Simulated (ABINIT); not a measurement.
# A GW chain in ABINIT: WO3 (Pm-3m), part 2 of 3

Aim: the G0W0 gap of WO3 (Pm-3m) on LDA, step by step.

ABINIT 10.8.3; LDA and many-body steps on it, plane waves. Known limits of the many-body steps: not at the basis limit; no spin-orbit coupling; coarse k mesh.

So far. Step 2 (Ground state): The gap is indirect, with the least direct gap 1.06 eV higher.

## 3. Bands along the symmetry lines

Level of this step: DFT, LDA, plane waves, norm-conserving pseudopotentials (ABINIT).

Levels along a band path, at the cheap level, show where the edges lie and whether the meshes to come will hold them.

run.abi reads:

```
acell 3*1.0 Angstrom
rprim 
  3.806204750000 0.000000000000 0.000000000000
  0.000000000000 3.806204750000 0.000000000000
  0.000000000000 0.000000000000 3.806204750000
ntypat 2
znucl 74 8
natom 4
typat 1 2 2 2
xred 
  0.000000000000 0.000000000000 0.000000000000
  0.000000000000 0.000000000000 0.500000000000
  0.000000000000 0.500000000000 0.000000000000
  0.500000000000 0.000000000000 0.000000000000
pp_dirpath "pseudos"
pseudos "W.upf, O.upf"
ecut 36
iscf -2
irdden 1
kptopt 0
nkpt 50
kpt 
  0.00000000 0.00000000 0.00000000
  0.00000000 0.06250000 0.00000000
  0.00000000 0.12500000 0.00000000
  0.00000000 0.18750000 0.00000000
  0.00000000 0.25000000 0.00000000
  0.00000000 0.31250000 0.00000000
  0.00000000 0.37500000 0.00000000
  0.00000000 0.43750000 0.00000000
  0.00000000 0.50000000 0.00000000
  0.06250000 0.50000000 0.00000000
  0.12500000 0.50000000 0.00000000
  0.18750000 0.50000000 0.00000000
  0.25000000 0.50000000 0.00000000
  0.31250000 0.50000000 0.00000000
  0.37500000 0.50000000 0.00000000
  0.43750000 0.50000000 0.00000000
  0.50000000 0.50000000 0.00000000
  0.43750000 0.43750000 0.00000000
  0.37500000 0.37500000 0.00000000
  0.31250000 0.31250000 0.00000000
  0.25000000 0.25000000 0.00000000
  0.18750000 0.18750000 0.00000000
  0.12500000 0.12500000 0.00000000
  0.06250000 0.06250000 0.00000000
  0.00000000 0.00000000 0.00000000
  0.06250000 0.06250000 0.06250000
  0.12500000 0.12500000 0.12500000
  0.18750000 0.18750000 0.18750000
  0.25000000 0.25000000 0.25000000
  0.31250000 0.31250000 0.31250000
  0.37500000 0.37500000 0.37500000
  0.43750000 0.43750000 0.43750000
  0.50000000 0.50000000 0.50000000
  0.43750000 0.50000000 0.43750000
  0.37500000 0.50000000 0.37500000
  0.31250000 0.50000000 0.31250000
  0.25000000 0.50000000 0.25000000
  0.18750000 0.50000000 0.18750000
  0.12500000 0.50000000 0.12500000
  0.06250000 0.50000000 0.06250000
  0.00000000 0.50000000 0.00000000
  0.50000000 0.50000000 0.50000000
  0.50000000 0.50000000 0.43750000
  0.50000000 0.50000000 0.37500000
  0.50000000 0.50000000 0.31250000
  0.50000000 0.50000000 0.25000000
  0.50000000 0.50000000 0.18750000
  0.50000000 0.50000000 0.12500000
  0.50000000 0.50000000 0.06250000
  0.50000000 0.50000000 0.00000000
istwfk *1
nband 27
nbdbuf 6
tolwfr 1e-07
nstep 50
prtwf 0
prtvol 0
indata_prefix "in"
outdata_prefix "out"
tmpdata_prefix "tmp"
```

The run is started by

```console
$ OMP_NUM_THREADS=1 mpirun -n 4 abinit run.abi > log
```

Numbers of over 12 decimals in the logs are rounded to 6 here.

Output:

```text
.Version 10.8.3 of ABINIT. v10.8.2 released Aug 2026.

 Symmetries : space group Pm -3 m (#221); Bravais cP (primitive cubic)
[... echo of the input left out ...]
== DATASET  1 ==================================================================
-   mpi_nproc: 4, omp_nthreads: 1 (-1 if OMP is not activated)

--- !DatasetInfo
iteration_state: {dtset: 1, }
dimensions: {natom: 4, nkpt: 50, mband: 27, nsppol: 1, nspinor: 1, nspden: 1, mpw: 3887, }
cutoff_energies: {ecut:  36.0, pawecutdg:  -1.0, }
electrons: {nelect:   3.20000000E+01, charge:   0.00000000E+00, occopt:   1.00000000E+00, tsmear:   1.00000000E-02, }

 Real(R)+Recip(G) space primitive vectors, cartesian coordinates (Bohr,Bohr^-1):
 R(1)=  7.1926846  0.0000000  0.0000000  G(1)=  0.1390301  0.0000000  0.0000000
 R(2)=  0.0000000  7.1926846  0.0000000  G(2)=  0.0000000  0.1390301  0.0000000
 R(3)=  0.0000000  0.0000000  7.1926846  G(3)=  0.0000000  0.0000000  0.1390301
 Unit cell volume ucvol=  3.7211146E+02 bohr^3
 Angles (23,13,12)=  9.00000000E+01  9.00000000E+01  9.00000000E+01 degrees

 getcut: wavevector=  0.0000  0.0000  0.0000  ngfft=  40  40  40
         ecut(hartree)=     36.000   => boxcut(ratio)=   2.05898

--- Pseudopotential description ------------------------------------------------
- W Generated using ONCVPSP code by D. R. Hamann
- 74.00000  14.00000  180309                  znucl, zion, pspdat
12 -1012 3 -1 1380                            pspcod,pspxc,lmax,lloc,mmax
     nproj     2     2     2     2
  pspatm : epsatm=   11.27607432
         --- l  ekb(1:nproj) -->
             0   13.067706    1.861453
             1    9.142164    1.419943
             2    4.508223    0.515609
[...]
pspatm: atomic psp has been read  and splines computed

- O Generated using ONCVPSP code by D. R. Hamann
-  8.00000   6.00000  201201                  znucl, zion, pspdat
12 -1012 2 -1 926                             pspcod,pspxc,lmax,lloc,mmax
     nproj     2     2     1     0
  pspatm : epsatm=    6.27558587
         --- l  ekb(1:nproj) -->
[...]
2   -1.033686
 pspatm: atomic psp has been read  and splines computed

--------------------------------------------------------------------------------

================================================================================
 prteigrs : about to open file out_EIG
 Non-SCF case, kpt    1 (  0.00000  0.00000  0.00000), residuals and eigenvalues=
  5.84E-08  1.32E-08  3.22E-08  7.58E-08  8.36E-08  5.26E-08  9.31E-08  2.90E-08
  4.37E-08  3.70E-08  1.84E-08  6.20E-08  5.41E-08  1.83E-08  2.05E-08  3.80E-08
  2.87E-08  8.51E-08  5.83E-08  3.61E-08  3.07E-08  1.71E-08  6.28E-08  3.47E-07
[...]
-2.6210E+00 -1.3049E+00 -1.3049E+00 -1.3049E+00 -5.3834E-01 -5.0744E-01
 -5.0744E-01  1.2308E-02  1.2308E-02  1.2308E-02  8.4199E-02  8.4199E-02
[...]
Non-SCF case, kpt    3 (  0.00000  0.12500  0.00000), residuals and eigenvalues=
[...]
Non-SCF case, kpt   49 (  0.50000  0.50000  0.06250), residuals and eigenvalues=
[...]
Non-SCF case, kpt   50 (  0.50000  0.50000  0.00000), residuals and eigenvalues=
[...]
4.4301E-02  5.6534E-02  5.6534E-02  1.2705E-01  2.7753E-01  2.7753E-01
  3.2727E-01  3.8839E-01  5.0678E-01  5.7263E-01  5.7263E-01  5.8559E-01
[...]
--- !ResultsGS
iteration_state: {dtset: 1, }
comment   : Summary of ground state results
lattice_vectors:
- [  7.1926846,   0.0000000,   0.0000000, ]
- [  0.0000000,   7.1926846,   0.0000000, ]
- [  0.0000000,   0.0000000,   7.1926846, ]
lattice_lengths: [   7.19268,    7.19268,    7.19268, ]
lattice_angles: [ 90.000,  90.000,  90.000, ] # degrees, (23, 13, 12)
lattice_volume:   3.7211146E+02
convergence: {deltae:  0.000E+00, res2:  0.000E+00, residm:  9.944E-08, diffor:  0.000E+00, }
etotal    :  -1.25525933E+02
entropy   :   0.00000000E+00
fermie    :   1.27486584E-01
cartesian_stress_tensor: null
pressure_GPa: null
xred      :
- [  0.0000E+00,   0.0000E+00,   0.0000E+00,  W]
- [  0.0000E+00,   0.0000E+00,   5.0000E-01,  O]
- [  0.0000E+00,   5.0000E-01,   0.0000E+00,  O]
- [  5.0000E-01,   0.0000E+00,   0.0000E+00,  O]
cartesian_forces: null
force_length_stats: {min: null, max: null, mean: null, }

 Integrated electronic density in atomic spheres:
 ------------------------------------------------
 Atom  Sphere_radius  Integrated_density
[...]
================================================================================

 ----iterations are completed or convergence reached----

 Mean square residual over all n,k,spin=   45.845E-09; max=  99.436E-09
 reduced coordinates (array xred) for    4 atoms
[...]
cartesian coordinates (angstrom) at end:
    1      0.000000     0.000000     0.000000
    2      0.000000     0.000000     1.903102
    3      0.000000     1.903102     0.000000
    4      1.903102     0.000000     0.000000
 length scales=  1.889726125908  1.889726125908  1.889726125908 bohr
              =  1.000000000000  1.000000000000  1.000000000000 angstroms
 prteigrs : about to open file out_EIG
 Eigenvalues (hartree) for nkpt=  50  k points:
 kpt#   1, nband= 27, wtk=  1.00000, kpt=  0.0000  0.0000  0.0000 (reduced coord)
[...]
kpt#   2, nband= 27, wtk=  1.00000, kpt=  0.0000  0.0625  0.0000 (reduced coord)
[...]
kpt#   3, nband= 27, wtk=  1.00000, kpt=  0.0000  0.1250  0.0000 (reduced coord)
[...]
kpt#  49, nband= 27, wtk=  1.00000, kpt=  0.5000  0.5000  0.0625 (reduced coord)
[...]
0.65427    0.68351    0.72816
 kpt#  50, nband= 27, wtk=  1.00000, kpt=  0.5000  0.5000  0.0000 (reduced coord)
[...]
-0.12532   -0.07623   -0.00235   -0.00235    0.04430    0.05653    0.05653    0.12705
   0.27753    0.27753    0.32727    0.38839    0.50678    0.57263    0.57263    0.58559
   0.65341    0.68715    0.72558

== END DATASET(S) ==============================================================
================================================================================

 -outvars: echo values of variables after computation  --------
            nband          27
             nkpt          50
          spgroup         221
 [... the other variables as echoed above ...]

 Calculation completed.
```

It took 25 s on 4 MPI ranks of Arm Neoverse V1, shared host; peak memory 0.32 GiB.

Numbers from this step:

```
gap                        : 0.5374 eV
k of the valence top       : 0.5, 0.5, 0.5
k of the conduction bottom : 0, 0, 0
least direct gap           : 1.602 eV
```

The gap is 0.537 eV, as in the run before at this level.

Electronic bands along the path, in eV, zero at the top of the highest filled band:

| point | band 13 | band 14 | band 15 | band 16 | band 17 | band 18 | band 19 | band 20 |
| --- | --- | --- | --- | --- | --- | --- | --- | --- |
| Γ | -1.18 | -1.06 | -1.06 | -1.06 | 0.54 | 0.54 | 0.54 | 5.64 |
| X | -2.49 | -1.48 | -1.08 | -1.08 | 0.59 | 4.06 | 4.06 | 5.66 |
| M | -2.26 | -1.93 | -1.93 | -0.01 | 4.08 | 4.08 | 5.44 | 7.10 |
| Γ | -1.18 | -1.06 | -1.06 | -1.06 | 0.54 | 0.54 | 0.54 | 5.64 |
| R | -5.44 | 0.00 | 0.00 | 0.00 | 5.46 | 5.46 | 5.46 | 8.74 |
| X | -2.49 | -1.48 | -1.08 | -1.08 | 0.59 | 4.06 | 4.06 | 5.66 |
| jump to R | -5.44 | 0.00 | 0.00 | 0.00 | 5.46 | 5.46 | 5.46 | 8.74 |
| M | -2.26 | -1.93 | -1.93 | -0.01 | 4.08 | 4.08 | 5.44 | 7.10 |

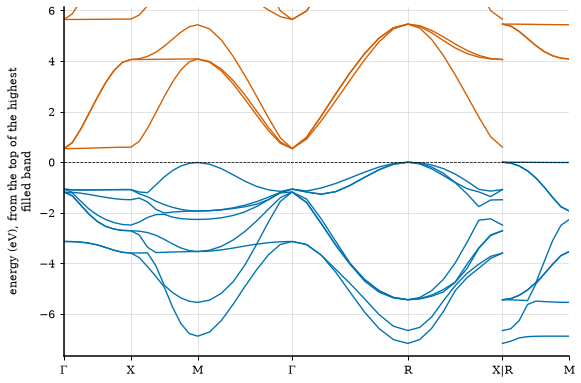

Electronic bands along the path; lines of filled and empty bands in two colours.

## 4. Empty states on the mesh, 4×4×4 mesh, 1025 bands

The sums over transitions need many empty states on a uniform mesh; this step solves for them.

run.abi reads:

```
acell 3*1.0 Angstrom
rprim 
  3.806204750000 0.000000000000 0.000000000000
  0.000000000000 3.806204750000 0.000000000000
  0.000000000000 0.000000000000 3.806204750000
ntypat 2
znucl 74 8
natom 4
typat 1 2 2 2
xred 
  0.000000000000 0.000000000000 0.000000000000
  0.000000000000 0.000000000000 0.500000000000
  0.000000000000 0.500000000000 0.000000000000
  0.500000000000 0.000000000000 0.000000000000
pp_dirpath "pseudos"
pseudos "W.upf, O.upf"
ecut 36
ngkpt 4 4 4
nshiftk 1
shiftk 0 0 0
kptopt 1
chksymbreak 0
irdden 1
istwfk *1
nband 1025
prtvol 0
optdriver 6
gwr_task "HDIAGO"
paral_kgb 0
occopt 1
indata_prefix "in"
outdata_prefix "out"
tmpdata_prefix "tmp"
```

Output:

```text
[banner, memory and clock lines left out]
.Version 10.8.3 of ABINIT. v10.8.2 released Aug 2026.

 Symmetries : space group Pm -3 m (#221); Bravais cP (primitive cubic)
[... echo of the input left out ...]
== DATASET  1 ==================================================================
-   mpi_nproc: 4, omp_nthreads: 1 (-1 if OMP is not activated)

--- !DatasetInfo
iteration_state: {dtset: 1, }
dimensions: {natom: 4, nkpt: 10, mband: 1025, nsppol: 1, nspinor: 1, nspden: 1, mpw: 3887, }
cutoff_energies: {ecut:  36.0, pawecutdg:  -1.0, }
electrons: {nelect:   3.20000000E+01, charge:   0.00000000E+00, occopt:   1.00000000E+00, tsmear:   1.00000000E-02, }

.Using double precision arithmetic; gwpc =  8

- Reading GS density from: in_DEN

--- Pseudopotential description ------------------------------------------------
- W Generated using ONCVPSP code by D. R. Hamann
- 74.00000  14.00000  180309                  znucl, zion, pspdat
12 -1012 3 -1 1380                            pspcod,pspxc,lmax,lloc,mmax
     nproj     2     2     2     2
  pspatm : epsatm=   11.27607432
         --- l  ekb(1:nproj) -->
             0   13.067706    1.861453
             1    9.142164    1.419943
             2    4.508223    0.515609
             3   39.053655    1.175392
 pspatm: atomic psp has been read  and splines computed

- O Generated using ONCVPSP code by D. R. Hamann
-  8.00000   6.00000  201201                  znucl, zion, pspdat
12 -1012 2 -1 926                             pspcod,pspxc,lmax,lloc,mmax
     nproj     2     2     1     0
  pspatm : epsatm=    6.27558587
         --- l  ekb(1:nproj) -->
             0    6.026028    0.816167
             1   -4.798959   -1.172522
             2   -1.033686
 pspatm: atomic psp has been read  and splines computed

   9.63290622E+02                                ecore*ucvol(ha*bohr**3)

 Total charge density [el/Bohr^3]
)     Maximum=    9.3561E-01  at reduced coord.    0.5000    0.9500    0.9500
)     Minimum=    3.4363E-04  at reduced coord.    0.5000    0.5000    0.5000
   Integrated=    3.2000E+01

 === KS gaps after direct diagonalization ===
 Indirect band gap semiconductor
 Fundamental gap:     0.538 (eV)
   VBM:     3.469 (eV) at k: [ 5.0000E-01,  5.0000E-01,  5.0000E-01]
   CBM:     4.007 (eV) at k: [ 0.0000E+00,  0.0000E+00,  0.0000E+00]
 Direct gap:         1.602 (eV) at k: [ 0.0000E+00,  0.0000E+00,  0.0000E+00]

== END DATASET(S) ==============================================================

 -outvars: echo values of variables after computation  --------
           etotal      0.0000000000E+00
            nband        1025
             nkpt          10
          spgroup         221
 [... the other variables as echoed above ...]

 Calculation completed.
```

It took 2.8 min on 4 MPI ranks; peak memory 3.6 GiB.

This step gave:

| Quantity | Value |
| --- | --- |
| gap | 0.5376 eV |
| k of the valence top | 0.5, 0.5, 0.5 |
| k of the conduction bottom | 0, 0, 0 |
| least direct gap | 1.602 eV |
| k points computed | 10 |
| lowest point of the top converged band, above the valence top | 386.3913 eV |

On this mesh the gap is 0.538 eV.

## 5. Screening, 4×4×4 mesh, 706 bands, screening to 390.5 eV

The RPA dielectric matrix is built and inverted for each q.

This step: RPA screening on LDA, plane waves, norm-conserving pseudopotentials.

Edit run.abi of step 4 so:

```diff
@@ -22,10 +22,11 @@
 chksymbreak 0
-irdden 1
 istwfk *1
-nband 1025
-prtvol 0
-optdriver 6
-gwr_task "HDIAGO"
-paral_kgb 0
 occopt 1
+irdwfk 1
+optdriver 3
+nband 706
+ecuteps 14.35
+inclvkb 2
+awtr 1
+symchi 1
 indata_prefix "in"
```

Output:

```text
.Version 10.8.3 of ABINIT. v10.8.2 released Aug 2026.

 Symmetries : space group Pm -3 m (#221); Bravais cP (primitive cubic)
[... echo of the input left out ...]
== DATASET  1 ==================================================================
-   mpi_nproc: 4, omp_nthreads: 1 (-1 if OMP is not activated)

--- !DatasetInfo
iteration_state: {dtset: 1, }
dimensions: {natom: 4, nkpt: 10, mband: 706, nsppol: 1, nspinor: 1, nspden: 1, mpw: 3887, }
cutoff_energies: {ecut:  36.0, pawecutdg:  -1.0, }
electrons: {nelect:   3.20000000E+01, charge:   0.00000000E+00, occopt:   1.00000000E+00, tsmear:   1.00000000E-02, }

 SCREENING: Calculation of the susceptibility and dielectric matrices

 Based on a program developped by R.W. Godby, V. Olevano, G. Onida, and L. Reining.
 Incorporated in ABINIT by V. Olevano, G.-M. Rignanese, and M. Torrent.
.Using double precision arithmetic ; gwpc =  8

[... cell and pseudopotentials left out ...]
--------------------------------------------------------------------------------

 ==== K-mesh for the wavefunctions ====
 Number of points in the irreducible wedge :    10
[... list of points left out ...]
 Together with 48 symmetry operations and time-reversal symmetry
 yields    64 points in the full Brillouin Zone.

 ==== Q-mesh for the screening function ====
 Number of points in the irreducible wedge :    10
[... list of points left out ...]
 Together with 48 symmetry operations and time-reversal symmetry
 yields    64 points in the full Brillouin Zone.

 setmesh: FFT mesh size selected  =    32x   32x   32
          total number of points  =        32768

 vcoul_init : cutoff-mode = AUXILIARY_FUNCTION
 q-points for optical limit:   1
     1)      0.000010    0.000020    0.000030

- screening: taking advantage of time-reversal symmetry
- Maximum band index for partially occupied states nbvw = 16
- Remaining bands to be divided among processors   nbcw = 690
- Number of bands treated by each node ~172

 Number of electrons calculated from density =   32.0000; Expected =   32.0000
 average of density, n =  0.085996
 r_s =    1.4054
 omega_plasma =   28.2875 [eV]

 calculating chi0 at frequencies [eV] :
  1    0.000000E+00    0.000000E+00
  2    0.000000E+00    2.828747E+01

--------------------------------------------------------------------------------
  q-point number  1        q = ( 0.000000, 0.000000, 0.000000) [r.l.u.]
--------------------------------------------------------------------------------
[... chi0 elements left out ...]
 For q-point:  0.000010 0.000020 0.000030
  dielectric constant =  16.5171
  dielectric constant without local fields =  17.2745

  Average fulfillment of the sum rule on Im[epsilon] for q-point    1 :     98.33  [%]
[... wings left out ...]
  q-point number  2        q = ( 0.250000, 0.000000, 0.000000) [r.l.u.]
--------------------------------------------------------------------------------
[... chi0 elements left out ...]
  Average fulfillment of the sum rule on Im[epsilon] for q-point    2 :    100.88  [%]

 [... 8 further q-points ...]
```

The job ended after 39 min (4 MPI ranks; peak memory 5.1 GiB; 2.6 h of CPU time).

This step gave:

```yaml
eps_infinity_with_local_fields_on_this_mesh_along_the_program_s_q_direction: 16.52
the_same_without_local_fields: 17.27
plasma_frequency: 28.29 eV
plane_waves_in_the_screening_matrix: 949
```

Local fields lower ε∞ by 4 %. On a Γ-centred mesh this coarse the value itself is usually too large, while a short band sum pulls it down.

(Part 2 of 3 ends here.)

[Paths, hosts, dates, memory and timing lines, banners, echoed tables and standing remarks are left out of the program output.]

[Logs are printed without paths, hosts, clocks, repeated set-up lines and the standing remarks that a program may print on its own settings, such as how far it seeks lower states.]

[Runs of the session that timed out or met a known fault of the program may be left out.]

[Hosts, paths, dates, database ids (printed as entryN), source tags and the programs' standing remarks are cut or masked in the printed files.]

[G0W0 gaps are taken among the corrected bands and points alone; a level outside them can change the order at an edge.]

[Where the unnamed code stands beside ABINIT at settings called matched, ABINIT's density can come from a denser mesh and the files from another edition; pairs whose starting gaps differed by over 0.03 eV were left out, so agreement reads better than it is.]
